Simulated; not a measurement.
# SbPb: a trial structure relaxed, part 2 of 3

Where does this trial cell of SbPb go when cell and atoms are let free?

DFT PBE, scalar-relativistic, plane waves, PAW. Earlier steps stand in the parts before.

### Step 3. A loose first relaxation

input.yaml

```yaml
crystal:
  lattice:
    - [6.345344, 0.0, 0.0]
    - [0.0, 3.172672, 0.0]
    - [0.0, 0.0, 14.0]
  atoms:
    - { symbol: Sb, position: [0.75, 0.5, 0.5] }
    - { symbol: Pb, position: [0.25, 0.5, 0.5] }
  periodic: [true, true, false]
basis:
  ecutwfc: 420
kpoints:
  mp_grid: { grid: [4, 6, 1] }
hamiltonian:
  xc: pbe
scf:
  occupations: { method: gaussian, width: 0.1 }
  lower_state_search: "off"
output:
  forces: true
  stress: true
  eigenvalues: true
relax:
  adjacent_minimum: "off"
  f_tol: 0.04
  max_steps: 70
  cell: { stress_2d_tol: 0.16 }
```

Started as:

```
> dft run input.yaml --threads 1 --pin off --max-ram 2048MiB --backend cpu --events-out ev --progress --plain --runs-dir out
```

Standard output:

```text
Warning: crystal.periodic: the lattice vector that does not repeat stood 0.000° off the slab's normal, 14.000 Å along it as the deck builds it. The run solves the slab on a vector along the normal, 23.800 Å long, with every atom where it was (on the deck's vector they left 14.00 Å outside them, and the widest stretch free of ions among them is 0.00 Å). A fractional position that the run reports is one of the run's cell, which starts as this one, and not of the deck's: it goes into a deck with that cell's vectors. The slab on that cell runs as it stands in a deck that lists each atom with its symbol and moment, types crystal.periodic and leaves out crystal.checkpoint, crystal.saddle_side, crystal.structure_sha256, crystal.space_group, crystal.setting, crystal.reduce_to_primitive, crystal.supercell, crystal.defects and each atom's wyckoff. Where those keys changed the vectors of the plane, lay the indices of each lattice_plane and lattice_line anew on these rows. Along the normal they count this vector already. An outside_sphere can name other atoms there (type this run's as sites). In the order of the run's atom list the slab is: crystal.lattice: [[6.345344, 0.0, 0.0], [0.0, 3.172672, 0.0], [0.0, 0.0, 23.8]]; position: [0.75, 0.5, 0.29411764705882354]; position: [0.25, 0.5, 0.29411764705882354];
Warning: RAYON_NUM_THREADS=1 ignored (pool sized by the plan → 1); use --threads N
crystal.periodic: the lattice vector that does not repeat stood 0.000° off the slab's normal, 14.000 Å along it as the deck builds it. The run solves the slab on a vector along the normal, 23.800 Å long, with every atom where it was (on the deck's vector they left 14.00 Å outside them, and the widest stretch free of ions among them is 0.00 Å). A fractional position that the run reports is one of the run's cell, which starts as this one, and not of the deck's: it goes into a deck with that cell's vectors. The slab on that cell runs as it stands in a deck that lists each atom with its symbol and moment, types crystal.periodic and leaves out crystal.checkpoint, crystal.saddle_side, crystal.structure_sha256, crystal.space_group, crystal.setting, crystal.reduce_to_primitive, crystal.supercell, crystal.defects and each atom's wyckoff. Where those keys changed the vectors of the plane, lay the indices of each lattice_plane and lattice_line anew on these rows. Along the normal they count this vector already. An outside_sphere can name other atoms there (type this run's as sites). In the order of the run's atom list the slab is: crystal.lattice: [[6.345344, 0.0, 0.0], [0.0, 3.172672, 0.0], [0.0, 0.0, 23.8]]; position: [0.75, 0.5, 0.29411764705882354]; position: [0.25, 0.5, 0.29411764705882354];
Engine: dft, aarch64-unknown-linux-gnu
Pseudopotentials: kind: paw
Pseudopotential: Sb, paw, valence charge 15, recommended cutoff 420 eV (normal), Sb.paw
Pseudopotential: Pb, paw, valence charge 14, recommended cutoff 420 eV (normal), Pb.paw
Functional definition: PBE
  parameter kappa = 0.804
  parameter beta = 0.06672455060314922
  exchange = pbe_x(kappa = kappa, mu = beta*pi^2/3)
  correlation = pbe_c(beta = beta)
Crystal: 2 atoms, lattice volume = 479.134 Å³
Basis set: ecut = 420 eV, 9365 PW (Γ), exchange–correlation on 90×48×320 points (8 copies of the dense FFT grid, shifted against one another)
Bands: 19, of which v1, the nominal top of the filled ones, is band 15 counted from 1 (14 counted from 0)
Symmetry: 8 space group operations
Space group: Pmmm (ITA 47), of the structure as read, at distance tolerance 7.8e-5 Å
k-points: 12 of 24
Non-local potential: Sb, projectors of the file, l = 0: 2, l = 1: 2, l = 2: 2, l = 3: 2
Non-local potential: Pb, projectors of the file, l = 0: 2, l = 1: 2, l = 2: 2, l = 3: 2
PAW form: soft (Blöchl's): semilocal exchange-correlation on the pseudo side does not see the compensation charge
PAW one-centre angular grid: Sb, 590 points (default); XC on 64 Gauss nodes
PAW one-centre angular grid: Pb, 590 points (default); XC on 64 Gauss nodes
Initial density: superposition of atomic densities (neutral atoms: chi_scale 0, normalization atom), corrected by the library's trained network
Initial wavefunctions: pseudopotential atomic-orbital guess
Functional: x = pbe(κ = 0.804, μ = 0.2195149727645171), c = pbe(β = 0.06672455060314922)
SCF iter   1: F=—  HF=-18389.662400 eV  |F-HF|=—  |Δ(HF+E_count)|=         —  Δρ=1.67e-3  dr2=3.56e-2  ethr=1.77e-3  ⟨swp⟩=11.8  Hψ=1692  notcnv=0
preconditioner: auto → LDOS  [metal: Δε(μ)=0.013 eV  Ē_g=7.433 eV  σ=0.100 eV  W_gap=0.07  n_scr=34 (ndim 8)  ℏωp=5.1 eV  f_vac=0.787  D(μ)=2.12/eV (n_scr^D=6)  β→1.0]
SCF iter   2: F=—  HF=-18389.650983 eV  |F-HF|=—  |Δ(HF+E_count)|=   1.14e-2  Δρ=7.36e-4  dr2=4.31e-3  ethr=1.23e-4  ⟨swp⟩=3.2  Hψ=506  notcnv=0  defer=3
SCF iter   3: F=—  HF=-18389.651435 eV  |F-HF|=—  |Δ(HF+E_count)|=   4.52e-4  Δρ=1.88e-4  dr2=4.21e-4  ethr=1.48e-5  ⟨swp⟩=2.8  Hψ=424  notcnv=0  defer=3
SCF iter   4: F=—  HF=-18389.651490 eV  |F-HF|=—  |Δ(HF+E_count)|=   5.50e-5  Δρ=8.62e-5  dr2=8.24e-5  ethr=1.45e-6  ⟨swp⟩=3.9  Hψ=495  notcnv=0  defer=3
SCF iter   5: F=—  HF=-18389.651472 eV  |F-HF|=—  |Δ(HF+E_count)|=   1.85e-5  Δρ=2.77e-5  dr2=5.82e-6  ethr=2.84e-7  ⟨swp⟩=2.2  Hψ=413  notcnv=0  defer=3
SCF iter   6: F=—  HF=-18389.651471 eV  |F-HF|=—  |Δ(HF+E_count)|=   1.05e-6  Δρ=5.55e-6  dr2=2.82e-7  ethr=2.01e-8  ⟨swp⟩=3.1  Hψ=478  notcnv=0  defer=3
iter 7 did not close the SCF: its close was put off until two iterations running show no level that it waits for move by more than its bar (scf_convergence_deferred on its scf_iter line)
SCF iter   7: F=-18389.651471 eV  HF=-18389.651471 eV  |F-HF|=2.44e-9  |Δ(HF+E_count)|=   3.50e-7  Δρ=2.46e-6  dr2=3.15e-8  ethr=3.45e-10  ⟨swp⟩=14.8  Hψ=1419  notcnv=0
iter 8 did not close the SCF: its close was put off until two iterations running show no level that it waits for move by more than its bar (scf_convergence_deferred on its scf_iter line)
SCF iter   8: F=-18389.651471 eV  HF=-18389.651471 eV  |F-HF|=7.68e-9  |Δ(HF+E_count)|=   3.37e-9  Δρ=6.98e-7  dr2=2.27e-9  ethr=1.08e-10  ⟨swp⟩=3.5  Hψ=860  notcnv=0
SCF iter   9: F=-18389.651471 eV  HF=-18389.651471 eV  |F-HF|=1.04e-9  |Δ(HF+E_count)|=   7.60e-9  Δρ=2.04e-7  dr2=1.59e-10  ethr=7.83e-12  ⟨swp⟩=3.1  Hψ=893  notcnv=0
SCF 1 converged in 9 iterations: F = -18389.651471 eV  dr2 = 1.59e-10
relax step   1: F+E_penalty+E_count = -18389.65147107 eV  Δ(F+E_penalty+E_count) = +0.000e0 eV  max|allowed force component| = 5.049e-29 eV/Å  Δτ_max = 0.0000 Å  P = -1.850 N/m  Ω = 479.134 Å³  fix = [c, alpha, beta]  reactions: c +0.000 N/m  (9 SCF iters, dr2 threshold 1.00e-7 eV, accepted)
Crystal: 2 atoms, lattice volume = 456.646 Å³
Basis set: ecut = 420 eV, 8941 PW (Γ), exchange–correlation on 90×48×320 points (8 copies of the dense FFT grid, shifted against one another)
Initial density: handed on by an earlier stage of this run
Initial wavefunctions: those handed on with the density
iter 1 solved again at ethr=5.26e-6 eV; its pass at ethr=3.10e-3 eV (dr2=1.52e-3 eV) is discarded
SCF iter   1: F=—  HF=-18389.753875 eV  |F-HF|=—  |Δ(HF+E_count)|=         —  Δρ=5.07e-4  dr2=1.64e-3  ethr=5.26e-6  ⟨swp⟩=3.9  Hψ=2042  notcnv=0
preconditioner: auto → LDOS  [metal: Δε(μ)=0.038 eV  Ē_g=7.748 eV  σ=0.100 eV  W_gap=0.21  n_scr=34 (ndim 8)  ℏωp=5.2 eV  f_vac=0.780  D(μ)=2.08/eV (n_scr^D=6)  β→1.0]
SCF iter   2: F=—  HF=-18389.753617 eV  |F-HF|=—  |Δ(HF+E_count)|=   2.58e-4  Δρ=1.86e-4  dr2=3.19e-4  ethr=5.26e-6  ⟨swp⟩=2.5  Hψ=355  notcnv=0
SCF iter   3: F=—  HF=-18389.753627 eV  |F-HF|=—  |Δ(HF+E_count)|=   1.00e-5  Δρ=6.91e-5  dr2=2.74e-5  ethr=1.10e-6  ⟨swp⟩=2.9  Hψ=411  notcnv=0
SCF iter   4: F=—  HF=-18389.753617 eV  |F-HF|=—  |Δ(HF+E_count)|=   9.79e-6  Δρ=2.70e-5  dr2=6.14e-6  ethr=9.46e-8  ⟨swp⟩=2.9  Hψ=472  notcnv=0
SCF iter   5: F=—  HF=-18389.753617 eV  |F-HF|=—  |Δ(HF+E_count)|=   8.32e-7  Δρ=7.35e-6  dr2=5.42e-7  ethr=2.12e-8  ⟨swp⟩=3.1  Hψ=426  notcnv=0
SCF iter   6: F=-18389.753617 eV  HF=-18389.753617 eV  |F-HF|=2.39e-8  |Δ(HF+E_count)|=   1.27e-7  Δρ=1.91e-6  dr2=1.92e-8  ethr=6.90e-10  ⟨swp⟩=12.2  Hψ=1382  notcnv=0
SCF 2 converged in 6 iterations: F = -18389.753617 eV  dr2 = 1.92e-8
relax step   2: F+E_penalty+E_count = -18389.75361665 eV  Δ(F+E_penalty+E_count) = -1.021e-1 eV  max|allowed force component| = 3.787e-29 eV/Å  Δτ_max = 0.0000 Å  P = -0.903 N/m  Ω = 456.646 Å³  energy of the carried Pulay correction = +4.683e-4 eV  fix = [c, alpha, beta]  reactions: c +0.000 N/m  (6 SCF iters, dr2 threshold 2.00e-7 eV, accepted)
Crystal: 2 atoms, lattice volume = 435.009 Å³
Basis set: ecut = 420 eV, 8495 PW (Γ), exchange–correlation on 90×48×320 points (8 copies of the dense FFT grid, shifted against one another)
iter 1 solved again at ethr=7.73e-6 eV; its pass at ethr=3.10e-3 eV (dr2=2.24e-3 eV) is discarded
SCF iter   1: F=—  HF=-18389.783648 eV  |F-HF|=—  |Δ(HF+E_count)|=         —  Δρ=7.18e-4  dr2=2.29e-3  ethr=7.73e-6  ⟨swp⟩=3.4  Hψ=1991  notcnv=0
preconditioner: auto → LDOS  [insulator: Δε(μ)=0.155 eV  Ē_g=8.018 eV  σ=0.100 eV  W_gap=0.59  n_scr=34 (ndim 8)  ℏωp=5.3 eV  f_vac=0.781  D(μ)=1.47/eV (n_scr^D=4)  ε∞_Penn≈1.4  β→1.0]
SCF iter   2: F=—  HF=-18389.783538 eV  |F-HF|=—  |Δ(HF+E_count)|=   1.10e-4  Δρ=2.30e-4  dr2=4.31e-4  ethr=7.73e-6  ⟨swp⟩=2.4  Hψ=361  notcnv=0
SCF iter   3: F=—  HF=-18389.783506 eV  |F-HF|=—  |Δ(HF+E_count)|=   3.23e-5  Δρ=9.04e-5  dr2=3.68e-5  ethr=1.49e-6  ⟨swp⟩=3.0  Hψ=446  notcnv=0
SCF iter   4: F=—  HF=-18389.783490 eV  |F-HF|=—  |Δ(HF+E_count)|=   1.58e-5  Δρ=2.95e-5  dr2=6.12e-6  ethr=1.27e-7  ⟨swp⟩=2.9  Hψ=439  notcnv=0
SCF iter   5: F=—  HF=-18389.783489 eV  |F-HF|=—  |Δ(HF+E_count)|=   7.21e-7  Δρ=1.15e-5  dr2=8.88e-7  ethr=2.11e-8  ⟨swp⟩=3.6  Hψ=465  notcnv=0
SCF iter   6: F=-18389.783489 eV  HF=-18389.783489 eV  |F-HF|=1.26e-8  |Δ(HF+E_count)|=   6.53e-9  Δρ=1.88e-6  dr2=1.84e-8  ethr=6.90e-10  ⟨swp⟩=12.4  Hψ=1433  notcnv=0
SCF 3 converged in 6 iterations: F = -18389.783489 eV  dr2 = 1.84e-8
relax step   3: F+E_penalty+E_count = -18389.78348901 eV  Δ(F+E_penalty+E_count) = -2.987e-2 eV  max|allowed force component| = 2.524e-29 eV/Å  Δτ_max = 0.0000 Å  P = +0.417 N/m  Ω = 435.009 Å³  energy of the carried Pulay correction = +9.401e-4 eV  fix = [c, alpha, beta]  reactions: c +0.000 N/m  (6 SCF iters, dr2 threshold 2.00e-7 eV, accepted)
Crystal: 2 atoms, lattice volume = 441.276 Å³
Basis set: ecut = 420 eV, 8631 PW (Γ), exchange–correlation on 90×48×320 points (8 copies of the dense FFT grid, shifted against one another)
iter 1 solved again at ethr=1.28e-6 eV; its pass at ethr=3.10e-3 eV (dr2=3.71e-4 eV) is discarded
SCF iter   1: F=—  HF=-18389.785919 eV  |F-HF|=—  |Δ(HF+E_count)|=         —  Δρ=1.98e-4  dr2=3.90e-4  ethr=1.28e-6  ⟨swp⟩=3.8  Hψ=1918  notcnv=0
preconditioner: auto → LDOS  [insulator: Δε(μ)=0.133 eV  Ē_g=7.936 eV  σ=0.100 eV  W_gap=0.52  n_scr=34 (ndim 8)  ℏωp=5.3 eV  f_vac=0.782  D(μ)=1.50/eV (n_scr^D=4)  ε∞_Penn≈1.4  β→1.0]
SCF iter   2: F=—  HF=-18389.785773 eV  |F-HF|=—  |Δ(HF+E_count)|=   1.46e-4  Δρ=6.53e-5  dr2=1.91e-5  ethr=1.28e-6  ⟨swp⟩=2.4  Hψ=310  notcnv=0
SCF iter   3: F=—  HF=-18389.785777 eV  |F-HF|=—  |Δ(HF+E_count)|=   3.71e-6  Δρ=1.79e-5  dr2=3.81e-6  ethr=6.59e-8  ⟨swp⟩=3.2  Hψ=433  notcnv=0
SCF iter   4: F=—  HF=-18389.785777 eV  |F-HF|=—  |Δ(HF+E_count)|=   2.16e-7  Δρ=9.58e-6  dr2=6.35e-7  ethr=1.31e-8  ⟨swp⟩=3.5  Hψ=478  notcnv=0
iter 5 did not close the SCF: its close was put off until two iterations running show no level that it waits for move by more than its bar (scf_convergence_deferred on its scf_iter line)
SCF iter   5: F=-18389.785777 eV  HF=-18389.785777 eV  |F-HF|=5.45e-8  |Δ(HF+E_count)|=   1.11e-7  Δρ=2.87e-6  dr2=3.91e-8  ethr=6.90e-10  ⟨swp⟩=12.7  Hψ=1437  notcnv=0
iter 6 did not close the SCF: its close was put off until two iterations running show no level that it waits for move by more than its bar (scf_convergence_deferred on its scf_iter line)
SCF iter   6: F=-18389.785777 eV  HF=-18389.785777 eV  |F-HF|=7.13e-9  |Δ(HF+E_count)|=   6.63e-8  Δρ=4.51e-7  dr2=1.86e-9  ethr=1.35e-10  ⟨swp⟩=4.3  Hψ=914  notcnv=0
SCF iter   7: F=-18389.785777 eV  HF=-18389.785777 eV  |F-HF|=1.02e-9  |Δ(HF+E_count)|=   7.02e-9  Δρ=1.19e-7  dr2=5.45e-11  ethr=6.40e-12  ⟨swp⟩=3.6  Hψ=899  notcnv=0
SCF 4 converged in 7 iterations: F = -18389.785777 eV  dr2 = 5.45e-11
relax step   4: F+E_penalty+E_count = -18389.78577717 eV  Δ(F+E_penalty+E_count) = -2.288e-3 eV  max|allowed force component| = 3.787e-29 eV/Å  Δτ_max = 0.0000 Å  P = -0.071 N/m  Ω = 441.276 Å³  energy of the carried Pulay correction = +8.007e-4 eV  fix = [c, alpha, beta]  reactions: c +0.000 N/m  (7 SCF iters, dr2 threshold 2.00e-7 eV, accepted)
Crystal: 2 atoms, lattice volume = 440.980 Å³
Basis set: ecut = 420 eV, 8615 PW (Γ), exchange–correlation on 90×48×320 points (8 copies of the dense FFT grid, shifted against one another)
iter 1 solved again at ethr=9.33e-7 eV; its pass at ethr=3.10e-3 eV (dr2=2.71e-4 eV) is discarded
SCF iter   1: F=—  HF=-18389.786572 eV  |F-HF|=—  |Δ(HF+E_count)|=         —  Δρ=1.76e-4  dr2=2.91e-4  ethr=9.33e-7  ⟨swp⟩=3.7  Hψ=1719  notcnv=0
preconditioner: auto → LDOS  [insulator: Δε(μ)=0.147 eV  Ē_g=7.951 eV  σ=0.100 eV  W_gap=0.52  n_scr=34 (ndim 8)  ℏωp=5.3 eV  f_vac=0.782  D(μ)=1.42/eV (n_scr^D=4)  ε∞_Penn≈1.4  β→1.0]
SCF iter   2: F=—  HF=-18389.786487 eV  |F-HF|=—  |Δ(HF+E_count)|=   8.54e-5  Δρ=5.19e-5  dr2=3.03e-5  ethr=9.33e-7  ⟨swp⟩=2.0  Hψ=290  notcnv=0
SCF iter   3: F=—  HF=-18389.786489 eV  |F-HF|=—  |Δ(HF+E_count)|=   1.66e-6  Δρ=1.42e-5  dr2=1.48e-6  ethr=1.04e-7  ⟨swp⟩=2.7  Hψ=343  notcnv=0
SCF iter   4: F=—  HF=-18389.786489 eV  |F-HF|=—  |Δ(HF+E_count)|=   6.83e-7  Δρ=5.44e-6  dr2=3.86e-7  ethr=4.34e-10  ⟨swp⟩=12.9  Hψ=1550  notcnv=0
SCF iter   5: F=-18389.786489 eV  HF=-18389.786489 eV  |F-HF|=1.97e-8  |Δ(HF+E_count)|=   8.35e-8  Δρ=1.21e-6  dr2=6.90e-9  ethr=4.34e-10  ⟨swp⟩=8.8  Hψ=1029  notcnv=0
the search or the solves at the SCF's close seem to have found levels that the self-consistency loop had missed (the run counts 1). By its estimate they hold under 1e-12 electrons; where the run keeps them, the occupations were computed again with them
SCF 5 converged in 5 iterations: F = -18389.786489 eV  dr2 = 6.90e-9
relax step   5: F+E_penalty+E_count = -18389.78648937 eV  Δ(F+E_penalty+E_count) = -7.122e-4 eV  max|allowed force component| = 1.262e-29 eV/Å  Δτ_max = 0.0000 Å  P = +0.009 N/m  Ω = 440.980 Å³  energy of the carried Pulay correction = +8.062e-4 eV  fix = [c, alpha, beta]  reactions: c +0.000 N/m  (5 SCF iters, dr2 threshold 1.26e-7 eV, accepted)
Basis set: ecut = 420 eV, 8615 PW (Γ), exchange–correlation on 80×48×320 points (8 copies of the dense FFT grid, shifted against one another)
Initial wavefunctions: pseudopotential atomic-orbital guess (no wavefunctions were taken with the density)
iter 1 solved again at ethr=6.93e-7 eV; its pass at ethr=3.10e-3 eV (dr2=2.01e-4 eV) is discarded
SCF iter   1: F=—  HF=-18389.785736 eV  |F-HF|=—  |Δ(HF+E_count)|=         —  Δρ=3.54e-5  dr2=9.11e-7  ethr=6.93e-7  ⟨swp⟩=5.7  Hψ=2810  notcnv=0
preconditioner: auto → LDOS  [insulator: Δε(μ)=0.146 eV  Ē_g=7.949 eV  σ=0.100 eV  W_gap=0.53  n_scr=34 (ndim 8)  ℏωp=5.3 eV  f_vac=0.782  D(μ)=1.45/eV (n_scr^D=4)  ε∞_Penn≈1.4  β→1.0]
SCF iter   2: F=—  HF=-18389.785721 eV  |F-HF|=—  |Δ(HF+E_count)|=   1.45e-5  Δρ=7.50e-6  dr2=2.06e-7  ethr=3.14e-9  ⟨swp⟩=3.8  Hψ=609  notcnv=0
SCF iter   3: F=—  HF=-18389.785721 eV  |F-HF|=—  |Δ(HF+E_count)|=   5.55e-8  Δρ=2.29e-6  dr2=2.08e-8  ethr=7.11e-10  ⟨swp⟩=2.4  Hψ=348  notcnv=0
SCF iter   4: F=—  HF=-18389.785721 eV  |F-HF|=—  |Δ(HF+E_count)|=  9.53e-10  Δρ=3.92e-7  dr2=5.33e-10  ethr=7.18e-11  ⟨swp⟩=3.2  Hψ=469  notcnv=0
SCF iter   5: F=-18389.785721 eV  HF=-18389.785721 eV  |F-HF|=4.91e-10  |Δ(HF+E_count)|=   1.16e-9  Δρ=7.54e-8  dr2=2.84e-11  ethr=1.00e-12  ⟨swp⟩=13.8  Hψ=1429  notcnv=0
SCF 6 converged in 5 iterations: F = -18389.785721 eV  dr2 = 2.84e-11
relax step   6: F+E_penalty+E_count = -18389.78572119 eV  Δ(F+E_penalty+E_count) = +7.682e-4 eV  max|allowed force component| = 2.524e-29 eV/Å  Δτ_max = 0.0000 Å  P = +0.008 N/m  Ω = 440.980 Å³  fix = [c, alpha, beta]  reactions: c +0.000 N/m  stress off target by 2.86e-2 N/m on what of the cell is left free  SCF on the basis re-selected at this cell (its energy is not comparable with the rows above)  (5 SCF iters)
basis re-selected at this cell: Δ(F+E_penalty+E_count) = +7.682e-4 eV, ΔP = -0.001 N/m vs the last step (what re-selecting the basis moved, of the pressure what is left beyond the Pulay correction that the steps carried, after the strain that the cell walked since its last selection, with what the two solves' SCF thresholds leave and, on support functions, any second-order correction that the steps lacked; it is no measure of the basis error at this ecutwfc). The dense FFT grid was sized anew with the basis: this SCF ran on 40×24×160 points, the steps before it on 45×24×160, so part of this shift can come from that change (see relax.cell in the input reference). This SCF's stress stands 2.86e-2 N/m from its target on what of the cell is left free (relax.cell.stress_2d_tol is 1.60e-1 N/m) and its largest allowed force component is 2.52e-29 eV/Å (relax.f_tol is 4.00e-2 eV/Å): within both
SCF converged after 5 iterations
Free energy (F): -18389.785721 eV
Harris-Foulkes:  -18389.785721 eV  (|F-HF|=4.91e-10)
Internal energy: -18389.778482 eV  (E = F + TS)
E sigma→0 (E₀):  -18389.782101 eV
Entropy (-TS):   -0.007239 eV (-3.620 meV/atom)
Fermi energy:    -4.381232 eV
--- Per-component energies (eV) ---
  E_band       = -630.670025
  E_kinetic    = 494.654575
  E_local      = -24410.287001  (includes V_loc(G=0)·N_el)
  E_nonlocal   = 711.661021
  E_hartree    = 11814.986243
  E_xc         = -357.190066
  E_vxc        = -226.010648  (∫ρ·V_xc dr)
  E_paw        = -14981.803524  (= ΣΔE_a)
  E_vpaw       = -830.660042  (= ΣTr[D̂ρ^β])
  E_aug_tail   = 0.000047  (compensation charges beyond the density's cutoff)
  E_ewald      = 8338.200224
  E_smearing   = -0.007239  (= −TS)
  E_closure    = -0.000000  (closes the sum)
  Σ components = -18389.785721   (vs F -18389.785721, Δ=0.00e0)
--- Forces (eV/Å), atoms counted from 1 ---
  atom   1  Sb     0.00000000     0.00000000     0.00000000
  atom   2  Pb     0.00000000    -0.00000000     0.00000000
  max |Σ_I F_I| component: 1.51e-28 eV/Å
--- 2D stress c σ (N/m, compression-positive) ---
        0.028590      -0.000000       0.000000
       -0.000000      -0.012165      -0.000000
        0.000000       0.000000       0.000000
  P = ½ c Tr σ = 0.0082 N/m
--- Band table (eV; the first three rows and the last of 12) ---
  k-point 0: bands = ["-33.4021", "-33.2972", "-33.2438", "-33.2366", "-33.2352", "-21.8684", "-21.5621", "-21.4885", "-21.3884", "-21.3433", "-15.4555", "-12.0962", "-8.5629", "-6.7251", "-3.6091", "-1.2265 (-1.2268°)", "-0.2350 (-0.2581°)", "0.2410", "0.3892"]
  k-point 1: bands = ["-33.3684", "-33.3086", "-33.2463", "-33.2393", "-33.2355", "-21.7090", "-21.5525", "-21.4816", "-21.4489", "-21.4057", "-15.0523", "-11.6988", "-8.1692", "-6.3117", "-3.1684", "-2.8651", "-0.8125 (-0.8128°)", "0.1847", "0.7700"]
  k-point 2: bands = ["-33.3314", "-33.3090", "-33.2685", "-33.2334", "-33.2217", "-21.5671", "-21.5341", "-21.5273", "-21.4678", "-21.3893", "-13.9050", "-10.5230", "-7.1970", "-6.6463", "-5.2237", "-3.4114", "-2.0246", "0.4498", "1.1441"]
  k-point 11: bands = ["-33.3425", "-33.2850", "-33.2796", "-33.2321", "-33.2040", "-21.6249", "-21.5908", "-21.5254", "-21.4633", "-21.2298", "-12.0745", "-11.5873", "-7.9221", "-6.9413", "-3.7075", "-2.5255", "-1.9723", "-0.7084", "0.7387"]
  ° read free of the cell's end (the report's vacuum.weakly_bound_levels)
--- Relaxed structure (5 steps of the walk, 5 accepted, 1 SCFs on fresh bases) ---
  F+E_penalty+E_count = -18389.78572119 eV   max|allowed force component| = 2.524e-29 eV/Å   (the final SCF, on the basis selected at the relaxed cell)
  cell:  # Å, volume = 440.9796 Å³
    - [5.922309763872427, 0.0, 0.0]
    - [0.0, 3.128602800872209, 0.0]
    - [0.0, 0.0, 23.8]
  atoms:
    - { symbol: Sb, position: [0.7499999999999999, 0.5, 0.2941176470588235] }
    - { symbol: Pb, position: [0.24999999999999997, 0.5, 0.2941176470588235] }
```

It took 53 s on 1 thread of Arm Neoverse V1, shared host; peak memory 0.59 GiB.

The steps of the relaxation:

```
step  energy from step 1 (eV/cell)  largest force component (eV/Å)  area (Å²)
   1                        0.0000                          0.0000     20.132
   2                       -0.1021                          0.0000     19.187
   3                       -0.1320                          0.0000     18.278
   4                       -0.1343                          0.0000     18.541
   5                       -0.1350                          0.0000     18.529
   6                       -0.1342                          0.0000     18.529
```

Step 1 is the start. The plane-wave basis is chosen anew at step 6, where the geometry repeats and the energy can jump. The program itself set the box along c to 23.8 Å, to cut off the images.

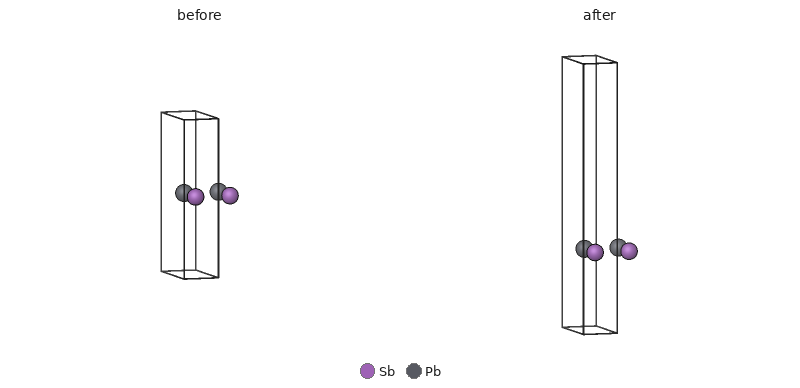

The sheet before (left) and after (right) the relaxation, at one scale.

```
                                               before          after
                                 a (Å)          6.345          5.922
                                 b (Å)          3.173          3.129
                                 γ (°)           90.0           90.0
                        area (Å²/atom)          10.07           9.26
thickness between outermost nuclei (Å)           0.00           0.00
                 shortest distance (Å)          3.173          2.961
                           layer group  pmmm (No. 37)  pmmm (No. 37)
```

(Part 2 of 3 ends here.)
